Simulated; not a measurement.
# Heat capacity of MgAl₂C₂ from its phonons

MgAl₂C₂ in the trigonal space group P3̄m1, a = 3.375 Å and c = 5.774 Å. The phonons behind the curve were computed with PBEsol by density-functional perturbation theory on 3 × 3 × 2 wavevectors, at the computed lattice constants.

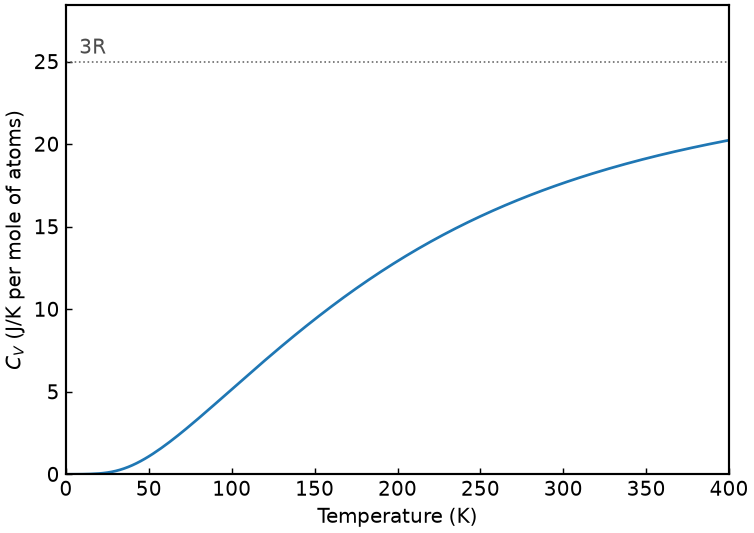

At 300 K the heat capacity is 17.6 J/K per mole of atoms, 71 % of the classical 3R = 24.9. Half of 3R is reached at 193 K. The highest phonon frequency is 816 cm⁻¹, which corresponds to 1175 K: far below that temperature the stiffest modes are hardly excited. The calculation is harmonic and at constant volume, so a measured heat capacity at constant pressure lies somewhat higher at high temperature.

Cost of the run (DFPT phonons, PBEsol, MgAl2C2, 5 atoms, k-mesh 9×9×4, cutoff 420 eV, q-mesh 3×3×2): 4.8 min of wall time on 2 threads of Intel Xeon Platinum 8488C (Sapphire Rapids), shared host.
